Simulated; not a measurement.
# V_N in AlN: formation energy and charge states

An N vacancy (V_N) in AlN (P6₃mc), in a supercell of 72 atoms, by r²SCAN. Zero on the horizontal axis is the valence edge.

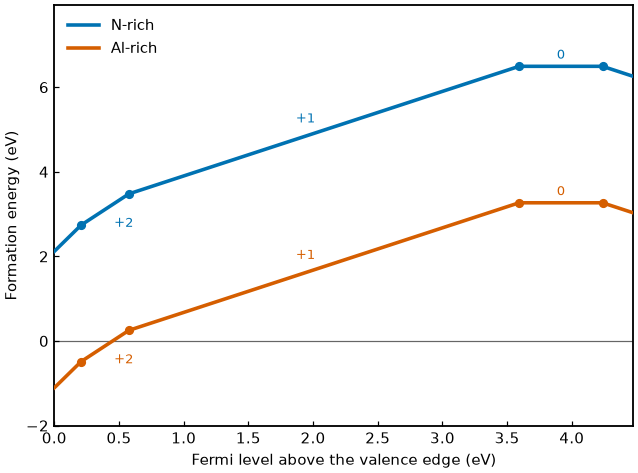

From the valence edge to the conduction edge the lowest charge state goes +3 → +2 → +1 → 0 → −1. The transition levels are ε(+3/+2) = 0.21 eV, ε(+2/+1) = 0.58 eV, ε(+1/0) = 3.59 eV and ε(0/−1) = 4.24 eV, counted from the valence edge. Going from N-rich to Al-rich conditions lowers all formation energies by 3.23 eV and leaves the transition levels where they are. Under Al-rich conditions the energy falls below zero for some positions of the Fermi level, where the crystal would take up the defect by itself. Compounds other than the host aren't considered in these limits. Charge states from +3 to −1 were run. The corrections for finite cell size reach 1.70 eV. The gap is 4.48 eV in r²SCAN, as a rule still less than the measured one.

Unless a measurement is named, the values are calculated.

Wall times in the study that this comes from, which may hold more runs than are used here, all on 4 threads of Arm Neoverse V1, shared host:

| run | level | formula | atoms | charge | k-mesh | cutoff | runs | wall time |
| --- | --- | --- | --- | --- | --- | --- | --- | --- |
| SCF | r2SCAN | AlN | 4 | 0 | 10×10×6 | 500 eV | 1 | 3.6 s |
| SCF | r2SCAN | AlN | 72 | 0 | 1×1×1 | 500 eV | 1 | 11 s |
| relaxation of atoms | r2SCAN | AlN | 72 | 0 | 1×1×1 | 500 eV | 2 | 28 to 63 s each |
| relaxation of atoms | r2SCAN | Al36N35 | 71 | -1 to +3 | 1×1×1 | 500 eV | 3 | 74 s to 2.2 min each |
| relaxation of atoms | r2SCAN, spin-polarised | Al36N35 | 71 | 0 to +2 | 1×1×1 | 500 eV | 2 | 4.2 to 4.6 min each |
| relaxation of atoms and bands | r2SCAN | AlN | 8 | 0 | 3×3×1 | 500 eV | 1 | 10 s |
| SCF, from a saved state | r2SCAN | Al36N35 | 71 | -1 to +3 | 2×2×2 | 500 eV | 3 | 78 to 86 s each |
| SCF, from a saved state | r2SCAN, spin-polarised | Al36N35 | 71 | 0 | 2×2×2 | 500 eV | 4 | 3.3 to 6.1 min each |
| SCF and fields at the nuclei, from a saved state | r2SCAN, spin-polarised | Al36N35 | 71 | 0 to +2 | 2×2×2 | 500 eV | 2 | 3.2 to 3.6 min each |
| SCF and bands | r2SCAN | AlN | 8 | 0 | 6×6×2 | 500 eV | 1 | 6.9 s |
| place-levels (post-processing) | r2SCAN | Al36N35 | 71 | 0 | – | – | 1 | 0.69 s |

Each time is that of one step. Some steps read the files of earlier runs, which need not all be listed here.
